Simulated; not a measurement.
**Single-point calculation of ZnSe**

- system: ZnSe (2 atoms in the cell)
- method: DFT, PBEsol, paw_fr, spin-orbit coupling

The structure derives from an entry of the Crystallography Open Database.

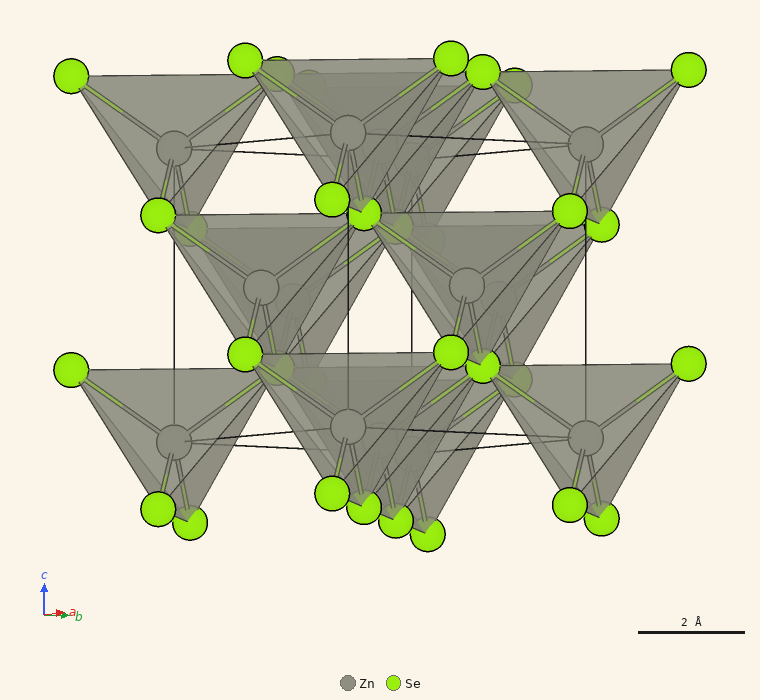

Fig. 1: The input geometry (polyhedral view of the cell 4 times as large as that of the calculation, set on its symmetry axes, seen at an oblique angle; polyhedra are completed across the faces of the cell).

**Input**
```yaml
crystal:
  lattice:
    - [0.0, 2.8027645918, 2.8027645918]
    - [2.8027645918, 0.0, 2.8027645918]
    - [2.8027645918, 2.8027645918, 0.0]
  atoms:
    - { symbol: Zn, position: [0.0, 0.0, 0.0] }
    - { symbol: Se, position: [0.75, 0.75, 0.75] }
basis:
  ecutwfc: 420
kpoints:
  mp_grid: { grid: [8, 8, 8] }
hamiltonian:
  xc: pbesol
  pseudopotentials: { kind: paw_fr }
scf:
  occupations: { method: fixed }
output:
  forces: true
  eigenvalues: true
  stress: true
magnetization:
  noncollinear: true
  spin_orbit: true
```

Run on 1 thread of Intel Xeon @ 2.50GHz (Skylake/Cascade Lake), 189 GiB of memory available, shared host.

Run as:
```bash
dft run input.yaml --threads 1 --pin off --max-ram 3072MiB --backend cpu --events-out ev --progress --plain --runs-dir out
```

**The program's output**
```
Engine: dft, x86_64-unknown-linux-gnu
Pseudopotentials: kind: paw_fr
Pseudopotential: Zn, paw_fr, valence charge 12, recommended cutoff 420 eV (normal), Zn.paw#standard-fr
Pseudopotential: Se, paw_fr, valence charge 16, recommended cutoff 420 eV (normal), Se.paw#standard-fr
Functional definition: PBEsol
  exchange = pbesol_x
  correlation = pbesol_c
non-collinear run that drives no moment, with spin-orbit: no starting moment large enough to seed its density (crystal.atoms[].spin), no starting occupations that ask for one, no magnetisation constraint and no magnetic field, so the semilocal B_xc is pinned to zero
Crystal: 2 atoms, lattice volume = 44.034 Å³
Basis set: ecut = 420 eV, 869 PW (Γ), exchange–correlation on 54×54×54 points (8 copies of the dense FFT grid, shifted against one another)
Bands: 36, of which v1, the nominal top of the filled ones, is band 28 counted from 1 (27 counted from 0)
Symmetry: 24 space group operations + 24 with time reversal
Magnetic group: BNS 216.75 (UNI 1577), of the structure as read, at distance tolerance 3.5e-5 Å
k-points: 29 of 512 (time reversal used)
Projection manifold: j_resolved (fully-relativistic pseudo-atomic orbitals)
Non-local potential: Zn, projectors of the file, l = 0: 2, l = 1: 4, l = 2: 6, l = 3: 2
Non-local potential: Se, projectors of the file, l = 0: 2, l = 1: 4, l = 2: 6, l = 3: 2
PAW form: soft (Blöchl's): semilocal exchange-correlation on the pseudo side does not see the compensation charge
PAW frozen core: Zn, regenerated for the run's functional, and the local potential with it (the file was generated under x = pbe(κ = 0.804, μ = 0.2195149727645171), c = pbe(β = 0.06672455060314922))
PAW frozen core: Se, regenerated for the run's functional, and the local potential with it (the file was generated under x = pbe(κ = 0.804, μ = 0.2195149727645171), c = pbe(β = 0.06672455060314922))
PAW one-centre angular grid: Zn, 590 points (default); XC on 64 Gauss nodes
PAW one-centre angular grid: Se, 590 points (default); XC on 96 Gauss nodes
Initial density: superposition of atomic densities (chi_scale 0.1, normalization cell, long waves kept (reshape's long-wave potential 0.00 eV rms))
Initial wavefunctions: pseudopotential atomic-orbital guess
Functional: x = pbesol(κ = 0.804, μ = 0.12345679012345678), c = pbesol(β = 0.046)
SCF iter   1: F=—  HF=-8706.996399 eV  |F-HF|=—  |Δ(HF+E_count)|=         —  Δρ=5.44e-2  dr2=8.62e-1  dr2_m=0.00e0 (ungated)  ethr=3.10e-3  |M|=0.00e0 ∫|m|=0.00e0 μB  |m|>n=0.0e0 m-floor=0.0e0 τ_xc=0.0e0  β_m=0.30  ⟨swp⟩=7.4  Hψ=5921  notcnv=0  defer=112
preconditioner: auto → none  [insulator: Δε(μ)=1.133 eV  Ē_g=13.184 eV  n_scr=14 (ndim 8)  ℏωp=23.7 eV  f_vac=0.041  ε∞_Penn≈4.2]
SCF iter   2: F=—  HF=-8706.728983 eV  |F-HF|=—  |Δ(HF+E_count)|=   2.67e-1  Δρ=2.23e-2  dr2=1.26e-1  dr2_m=0.00e0 (ungated)  ethr=3.08e-3  |M|=0.00e0 ∫|m|=0.00e0 μB  |m|>n=0.0e0 m-floor=0.0e0 τ_xc=0.0e0  β_m=0.35  ⟨swp⟩=2.1  Hψ=1879  notcnv=0  defer=101
SCF iter   3: F=—  HF=-8706.683490 eV  |F-HF|=—  |Δ(HF+E_count)|=   4.55e-2  Δρ=1.20e-2  dr2=3.42e-2  dr2_m=0.00e0 (ungated)  ethr=4.48e-4  |M|=0.00e0 ∫|m|=0.00e0 μB  |m|>n=0.0e0 m-floor=0.0e0 τ_xc=0.0e0  β_m=0.49  ⟨swp⟩=2.2  Hψ=1400  notcnv=0  defer=112
SCF iter   4: F=—  HF=-8706.672467 eV  |F-HF|=—  |Δ(HF+E_count)|=   1.10e-2  Δρ=1.78e-3  dr2=9.67e-4  dr2_m=0.00e0 (ungated)  ethr=1.22e-4  |M|=0.00e0 ∫|m|=0.00e0 μB  |m|>n=0.0e0 m-floor=0.0e0 τ_xc=0.0e0  β_m=0.61  ⟨swp⟩=2.7  Hψ=1579  notcnv=0  defer=116
SCF iter   5: F=—  HF=-8706.672851 eV  |F-HF|=—  |Δ(HF+E_count)|=   3.85e-4  Δρ=3.82e-4  dr2=5.84e-5  dr2_m=0.00e0 (ungated)  ethr=3.45e-6  |M|=0.00e0 ∫|m|=0.00e0 μB  |m|>n=0.0e0 m-floor=0.0e0 τ_xc=0.0e0  β_m=0.66  ⟨swp⟩=2.4  Hψ=1836  notcnv=0  defer=116
SCF iter   6: F=—  HF=-8706.672885 eV  |F-HF|=—  |Δ(HF+E_count)|=   3.33e-5  Δρ=8.59e-5  dr2=1.74e-6  dr2_m=0.00e0 (ungated)  ethr=2.08e-7  |M|=0.00e0 ∫|m|=0.00e0 μB  |m|>n=0.0e0 m-floor=0.0e0 τ_xc=0.0e0  β_m=0.67  ⟨swp⟩=2.0  Hψ=1766  notcnv=0  defer=116
SCF iter   7: F=-8706.672884 eV  HF=-8706.672884 eV  |F-HF|=2.68e-8  |Δ(HF+E_count)|=   4.89e-7  Δρ=1.66e-5  dr2=6.68e-8  dr2_m=0.00e0 (ungated)  ethr=3.57e-10  |M|=0.00e0 ∫|m|=0.00e0 μB  |m|>n=0.0e0 m-floor=0.0e0 τ_xc=0.0e0  ⟨swp⟩=10.9  Hψ=7200  notcnv=0
SCF 1 converged in 7 iterations: F = -8706.672884 eV  dr2 = 6.68e-8
  greatest PAW one-centre occupation: 0.999 electrons in one spin orbital (limit 2), on the Se atom at site 1 (counted from 0), in its partial waves of l = 2
SCF converged after 7 iterations
Magnetization: |M| = 0.0000 μB,  M = (+0.0000, +0.0000, +0.0000) μB
Absolute magnetization: 0.0000 μB (∫|m|)
  site 0: m = (+0.0000, +0.0000, +0.0000) μB, |m| = 0.0000 μB  (R = 1.00 Å)
  site 1: m = (+0.0000, +0.0000, +0.0000) μB, |m| = 0.0000 μB  (R = 1.00 Å)
Free energy (F): -8706.672884 eV
Harris-Foulkes:  -8706.672884 eV  (|F-HF|=2.68e-8)
Internal energy: -8706.672884 eV  (E = F + TS)
E sigma→0 (E₀):  -8706.672884 eV
Fermi energy:    7.235703 eV
--- Per-component energies (eV) ---
  E_band       = -375.842686
  E_kinetic    = 250.882281
  E_local      = -4344.795722  (includes V_loc(G=0)·N_el)
  E_nonlocal   = 22.736529
  E_hartree    = 2012.312992
  E_xc         = -239.431344
  E_vxc        = -151.174139  (∫ρ·V_xc dr)
  E_paw        = -3659.116608  (= ΣΔE_a)
  E_vpaw       = -178.110874  (= ΣTr[D̂ρ^β])
  E_aug_tail   = -0.000949  (compensation charges beyond the density's cutoff)
  E_ewald      = -2751.072230
  E_core_change = 1.812167  (= ΣΔE_core)
  E_smearing   = -0.000000  (= −TS)
  E_closure    = -0.000000  (closes the sum)
  Σ components = -8706.672884   (vs F -8706.672884, Δ=0.00e0)
--- Forces (eV/Å), atoms counted from 1 ---
  atom   1  Zn    -0.00000000     0.00000000    -0.00000000
  atom   2  Se     0.00000000    -0.00000000    -0.00000000
  max |Σ_I F_I| component: 1.50e-16 eV/Å
--- Stress (GPa, compression-positive) ---
        1.007954      -0.000000      -0.000000
        0.000000       1.007954       0.000000
       -0.000000       0.000000       1.007954
  P = ⅓ Tr σ = 1.0080 GPa (10.080 kbar)
--- Band table (eV; the first three rows and the last of 29) ---
  k-point 0: bands = ["-40.3971", "-40.3971", "-40.3971", "-40.3971", "-39.5052", "-39.5052", "-39.5020", "-39.5020", "-39.5020", "-39.5020", "-6.3958", "-6.3958", "0.3178", "0.3178", "0.3178", "0.3178", "0.5311", "0.5311", "0.8803", "0.8803", "0.8803", "0.8803", "6.8484", "6.8484", "7.2357", "7.2357", "7.2357", "7.2357", "8.4076", "8.4076", "12.7403", "12.7403", "12.8894", "12.8894", "12.8894", "12.8894"]
  k-point 1: bands = ["-40.3971", "-40.3971", "-40.3971", "-40.3971", "-39.5051", "-39.5051", "-39.5020", "-39.5020", "-39.5020", "-39.5020", "-6.2877", "-6.2877", "0.3148", "0.3305", "0.3305", "0.3409", "0.5442", "0.5442", "0.8703", "0.8729", "0.8729", "0.9019", "5.7221", "5.7221", "6.8292", "6.8292", "7.0637", "7.0743", "9.4130", "9.4130", "12.7817", "12.7817", "13.0605", "13.0605", "13.1574", "13.1597"]
  k-point 2: bands = ["-40.3971", "-40.3971", "-40.3970", "-40.3970", "-39.5051", "-39.5051", "-39.5020", "-39.5020", "-39.5019", "-39.5019", "-6.0059", "-6.0059", "0.3294", "0.3675", "0.3865", "0.3865", "0.5865", "0.5865", "0.8604", "0.8604", "0.8825", "0.9288", "3.9378", "3.9378", "6.4773", "6.4773", "6.7097", "6.7241", "9.8465", "9.8465", "13.4448", "13.4448", "13.5410", "13.5433", "13.6629", "13.6629"]
  k-point 28: bands = ["-40.3970", "-40.3970", "-40.3970", "-40.3970", "-39.5049", "-39.5049", "-39.5019", "-39.5019", "-39.5019", "-39.5019", "-5.2455", "-5.2426", "0.4040", "0.4926", "0.5408", "0.6561", "0.7127", "0.8305", "0.8689", "0.9338", "1.1608", "1.2474", "2.1689", "2.2846", "4.0600", "4.2348", "4.2632", "4.2825", "12.4332", "12.4674", "12.7250", "12.8630", "14.0095", "14.0849", "14.6751", "14.7032"]
```

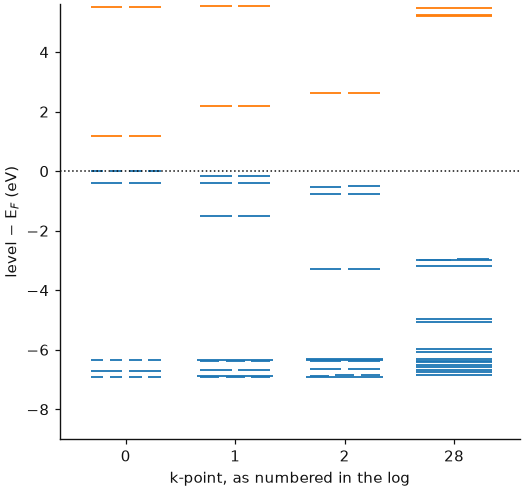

Fig. 2: Kohn–Sham levels near the Fermi level (dotted) at the few k-points that the log prints; levels within 0.02 eV of each other stand side by side. Among these points the highest filled and lowest empty levels are 1.17 eV apart, which is the gap on the mesh.

**Summary**

```tsv
quantity	value
outcome	converged
space group (tolerance 0.01 Å)	F-43m (216)
electrons treated	28
free energy	−8706.6729 eV
Fermi energy	7.236 eV
gap on the k-point mesh	1.17 eV
net moment of the cell	0.00 μB
integrated absolute moment	0.00 μB
pressure	1.01 GPa
largest force (length of the vector)	under 0.001 eV/Å
wall time	28 s
peak memory	0.5 GiB
```

**Remarks**

Settings chosen away from the usual ones: hamiltonian.pseudopotentials set to {"kind": "paw_fr"}; magnetization set to {"noncollinear": true, "spin_orbit": true}.
